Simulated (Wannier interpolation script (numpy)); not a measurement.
# How HfBe₂ turns charge current into spin current

HfBe₂ (space group P6/mmm, No. 191); a = 3.780 Å and c = 3.170 Å. The sum runs over 76 × 76 × 76 k-points of a Wannier model, built from a PBE run with spin–orbit coupling in Quantum ESPRESSO on 4 × 4 × 4 points, with Fermi occupations at 300 K. σ^z_xy is the flow along x of spin along z, driven by a field along y. Values are in (ħ/e) S/cm and double in the other common unit, ħ/2e. Here x lies along a and z along c.

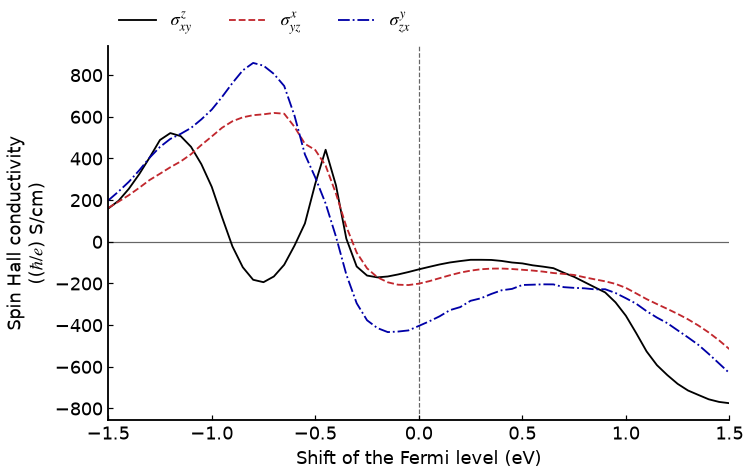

At the Fermi level the component σ^z_xy is −133 (ħ/e) S/cm. It is sensitive to the filling: within 0.1 eV to either side it ranges from −157 to −109 (ħ/e) S/cm. σ^z_xy changes sign at about −0.90, −0.60 and −0.35 eV. σ^z_xy lies farthest from zero at +1.50 eV, the edge of the range, with −775 (ħ/e) S/cm. The unnamed code, with its own potentials, gives −114 (ħ/e) S/cm for the same cell (σ^z_xy), so the digits say more than the method can. Small kinks in the curve can come from the finite mesh. The other components shown are σ^x_yz = −201 and σ^y_zx = −404 (ħ/e) S/cm at the Fermi level, so the response depends on how spin and current lie to the crystal axes. The bands are held fixed while the Fermi level moves. The sum holds the intrinsic contribution only, without scattering. The structure is taken as given: this run doesn't tell whether it is the form that the compound takes at room conditions.

Values given without a source come from calculations.

Wall times in the study that this comes from, which may hold more runs than are used here (PBE, spin-orbit, HfBe2, 3 atoms, cutoff 1020.4 eV), on shared hosts:

| program | run | k-mesh | hardware | wall time |
| --- | --- | --- | --- | --- |
| Quantum ESPRESSO's pw.x | SCF | 6×6×7 | 4 MPI ranks of Arm Neoverse V1 | 32 s |
| Quantum ESPRESSO's pw.x | states at fixed density | 4×4×4 | 4 MPI ranks of Arm Neoverse V1 | 1.9 min |
| Wannier interpolation script | sums over meshes up to 76×76×76 | 4×4×4 | 4 threads of Arm Neoverse V1 | 39 s |

Each time is that of one step. Some steps read the files of earlier runs, which need not all be listed here.
